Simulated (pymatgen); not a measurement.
# Cs₂P₃: X-ray and neutron lines compared

Cs₂P₃ (space group Fmmm, No. 69), with a = 9.438 Å, b = 9.972 Å and c = 14.999 Å. The two patterns below are simulations from the same structure, for Cr Kα radiation (2.2910 Å) and neutrons of 2.52 Å (without magnetic scattering). The axis Q = 4π sin θ/λ doesn’t depend on the wavelength, so lines of the same planes stand at the same place.

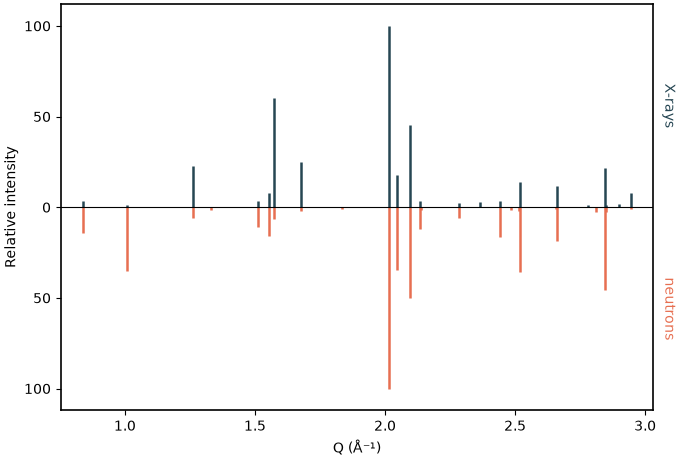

(222), at d = 3.117 Å, is the strongest line with both in the range shown. (111) goes from 1 % with X-rays to 35 % with neutrons. (202) goes from 60 % with X-rays to 7 % with neutrons. X-rays scatter from electrons, so Cs with 55 of them outweighs P with 15, and the atoms' scattering falls off towards high Q. Neutrons scatter from nuclei, without such a fall-off, and with scattering lengths that have nothing to do with the number of electrons: 5.4 fm for Cs and 5.1 fm for P. The X-ray pattern was computed with B factors of 1.1 to 1.3 Å², the neutron pattern with B factors of 0.4 to 0.6 Å². Both patterns are scaled to their strongest line in the range shown, and some weak lines are left out.

Wall times of the underlying runs (pymatgen, Cs2P3), all on 1 thread of Arm Neoverse V1, shared host:

| run | wall time |
| --- | --- |
| X-ray powder pattern | 1.6 s |
| neutron powder pattern | 1.6 s |
